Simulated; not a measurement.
**ScAl: which structure is lowest**

Which of 2 starting structures gives the lowest energy for ScAl? Each is relaxed alike.

Program: an electronic-structure code. Level of theory: DFT PBE, scalar-relativistic, plane waves, PAW. These are calculated values, not measurements.

### 1 The starting structure

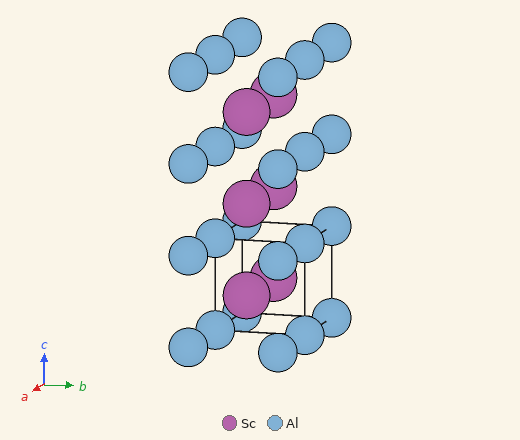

Start, viewed slightly off an axis; scandium pink, aluminium light blue. 2×1×3 cells are drawn. Atoms on the faces are drawn again on the opposite ones.

Coordinates:

```cif
data_structure
_symmetry_space_group_name_H-M 'Pm-3m'
_symmetry_Int_Tables_number 221
_cell_length_a 3.3703
_cell_length_b 3.3703
_cell_length_c 3.3703
_cell_angle_alpha 90.000
_cell_angle_beta 90.000
_cell_angle_gamma 90.000
_cell_volume 38.28
loop_
_atom_site_label
_atom_site_type_symbol
_atom_site_symmetry_multiplicity
_atom_site_Wyckoff_symbol
_atom_site_fract_x
_atom_site_fract_y
_atom_site_fract_z
_atom_site_occupancy
Sc1 Sc 1 b 0.50000 0.50000 0.50000 1
Al1 Al 1 a 0.00000 0.00000 0.00000 1
```

This is candidate A: structure listed in a database for this formula (Pm-3m, No. 221).

### 2 Probe: one point at the start (candidate A)

The input, input.yaml:

```yaml
crystal:
  lattice:
    - [3.37034897, 0.0, 0.0]
    - [0.0, 3.37034897, 0.0]
    - [0.0, 0.0, 3.37034897]
  atoms:
    - { symbol: Sc, position: [0.5, 0.5, 0.5] }
    - { symbol: Al, position: [0.0, 0.0, 0.0] }
basis:
  ecutwfc: 420
kpoints:
  mp_grid: { grid: [6, 6, 6] }
hamiltonian:
  xc: pbe
scf:
  occupations: { method: gaussian, width: 0.1 }
  lower_state_search: "off"
output:
  forces: true
  stress: true
  eigenvalues: true
```

Started as:

```console
$ dft run input.yaml --threads 1 --pin off --max-ram 2560MiB --backend cpu --events-out ev --progress --plain --runs-dir out
```

Output, shortened:

```text
[...]
SCF converged after 6 iterations
Free energy (F): -2674.207826 eV
[...]
E sigma→0 (E₀):  -2674.204657 eV
Entropy (-TS):   -0.006337 eV (-3.169 meV/atom)
Fermi energy:    9.663720 eV
[...]
--- Forces (eV/Å), atoms counted from 1 ---
  atom   1  Sc     0.00000000    -0.00000000    -0.00000000
  atom   2  Al    -0.00000000    -0.00000000    -0.00000000
[...]
--- Stress (GPa, compression-positive) ---
        0.637388       0.000000       0.000000
        0.000000       0.637388       0.000000
        0.000000       0.000000       0.637388
  P = ⅓ Tr σ = 0.6374 GPa (6.374 kbar)
--- Band table (eV; the first three rows and the last of 20) ---
  k-point 0: bands = ["-39.8209", "-18.4032", "-18.4032", "-18.4032", "1.1656", "8.9657", "8.9657", "12.3395", "12.3395", "12.3395", "13.3503"]
[...]
```

It took 1.2 s on 1 thread of Intel Xeon Platinum 8488C (Sapphire Rapids), shared host; peak memory 0.31 GiB.

The probe gives pressure 0.6 GPa, largest force 0.00 eV/Å, gap on this mesh none (metal). The gap decides the next run's mesh: 16×16×16 points.

### 3 Relaxing cell and atoms (candidate A)

input.yaml: that of step 2 with these lines changed.

```diff
@@ -11,3 +11,3 @@
 kpoints:
-  mp_grid: { grid: [6, 6, 6] }
+  mp_grid: { grid: [16, 16, 16] }
 hamiltonian:
@@ -16,3 +16,2 @@
   occupations: { method: gaussian, width: 0.1 }
-  lower_state_search: "off"
 output:
@@ -21 +20,6 @@
   eigenvalues: true
+relax:
+  adjacent_minimum: "off"
+  f_tol: 0.01
+  max_steps: 80
+  cell: { stress_tol: 0.05 }
```

Started as:

```console
$ dft run input.yaml --threads 1 --pin off --max-ram 2560MiB --backend cpu --events-out ev --progress --plain --runs-dir out
```

Output, shortened:

```text
Warning: RAYON_NUM_THREADS=1 ignored (pool sized by the plan → 1); use --threads N
[...]
Pseudopotentials: kind: paw
Pseudopotential: Sc, paw, valence charge 11, recommended cutoff 420 eV (normal), Sc.paw
Pseudopotential: Al, paw, valence charge 3, recommended cutoff 420 eV (normal), Al.paw
Functional definition: PBE
[...]
Crystal: 2 atoms, lattice volume = 38.285 Å³
[...]
  F+E_penalty+E_count = -2674.21198714 eV   max|allowed force component| = 2.667e-30 eV/Å   (the final SCF, on the basis selected at the relaxed cell)
  cell:  # Å, volume = 38.5899 Å³
    - [3.3792815591497507, 1.925929944387236e-34, 2.246918268451775e-34]
    - [1.925929944387236e-34, 3.3792815591497507, 0.0]
    - [-2.8888949165808538e-34, 0.0, 3.3792815591497507]
  atoms:
    - { symbol: Sc, position: [0.5, 0.5, 0.5] }
    - { symbol: Al, position: [-1.7323854750131127e-47, 3.273837142068567e-36, 3.571458700437354e-36] }
```

It took 19 s on 1 thread of Intel Xeon Platinum 8488C (Sapphire Rapids), shared host; peak memory 0.41 GiB.

Step by step:

```csv
step,E - E(step 1) (eV/cell),largest force component (eV/Å),pressure (GPa),volume (Å³)
1,0.0000,0.0000,0.61,38.28
2,-0.0002,0.0000,-0.39,38.79
3,-0.0005,0.0000,0.00,38.59
4,-0.0006,0.0000,0.00,38.59
```

Step 1 is the start. Step 4 repeats the geometry before it on a plane-wave basis chosen anew for that cell, so its energy need not be comparable with the rows above.

|  | before | after | change |
| --- | --- | --- | --- |
| a (Å) | 3.370 | 3.379 | +0.3 % |
| b (Å) | 3.370 | 3.379 | +0.3 % |
| c (Å) | 3.370 | 3.379 | +0.3 % |
| volume (Å³/atom) | 19.14 | 19.29 | +0.8 % |
| shortest distance (Å) | 2.919 | 2.927 | +0.3 % |
| space group (0.01 Å) | Pm-3m | Pm-3m | same |

Forces and stress were held to the start's 48 operations: a distortion of lower symmetry was not tested.

### 4 Candidate B: structure listed in a database for this formula (Cmcm, No. 63)

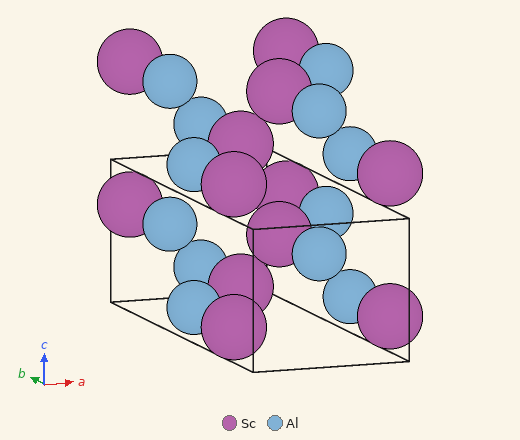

The start of candidate B, seen slightly off an axis (scandium pink, aluminium light blue); 1×1×2 cells, with atoms on the faces drawn twice.

```
Sc Al
1.0
     2.16340   -5.25022    0.00000
     2.16340    5.25022    0.00000
     0.00000    0.00000    3.77129
Sc Al
2 2
Direct
  0.86468 0.13532 0.25000
  0.13532 0.86468 0.75000
  0.58451 0.41550 0.25000
  0.41550 0.58451 0.75000
```

### 5 A first look at the start (candidate B)

The input, input.yaml:

```yaml
crystal:
  lattice:
    - [2.163399, -5.250219, 0.0]
    - [2.163399, 5.250219, 0.0]
    - [0.0, 0.0, 3.771292]
  atoms:
    - { symbol: Sc, position: [0.864681, 0.135319, 0.25] }
    - { symbol: Sc, position: [0.135319, 0.864681, 0.75] }
    - { symbol: Al, position: [0.584505, 0.415495, 0.25] }
    - { symbol: Al, position: [0.415495, 0.584505, 0.75] }
basis:
  ecutwfc: 420
kpoints:
  mp_grid: { grid: [4, 4, 6] }
hamiltonian:
  xc: pbe
scf:
  occupations: { method: gaussian, width: 0.1 }
  lower_state_search: "off"
output:
  forces: true
  stress: true
  eigenvalues: true
```

Started as:

```console
$ dft run input.yaml --threads 1 --pin off --max-ram 2560MiB --backend cpu --events-out ev --progress --plain --runs-dir out
```

Output, shortened:

```text
Warning: RAYON_NUM_THREADS=1 ignored (pool sized by the plan → 1); use --threads N
[...]
[... 4 set-up lines as earlier in the session ...]
[...]
Crystal: 4 atoms, lattice volume = 85.671 Å³
[...]
  atom   4  Al    -0.00000000     0.09509165     0.00000000
[...]
--- Stress (GPa, compression-positive) ---
       -0.093272       0.000000      -0.000000
        0.000000       0.243064       0.000000
       -0.000000       0.000000      -0.538119
  P = ⅓ Tr σ = -0.1294 GPa (-1.294 kbar)
--- Band table (eV; the first three rows and the last of 28) ---
  k-point 0: bands = ["-41.6743", "-41.6565", "-20.3510", "-20.3026", "-20.2902", "-20.2698", "-20.2239", "-20.2188", "-0.0194", "4.4028", "6.0065", "7.0711", "7.5152", "8.1564", "8.6700", "8.8346", "9.7495", "9.7653"]
[...]
```

Run time: 3.1 s. Hardware: 1 thread of Intel Xeon Platinum 8488C (Sapphire Rapids), shared host; peak memory 0.39 GiB.

Read-out: pressure -0.1 GPa, largest force 0.10 eV/Å, gap on this mesh none (metal). The gap decides the next run's mesh: 12×12×12 points.

(Continued in part 2 of 3.)
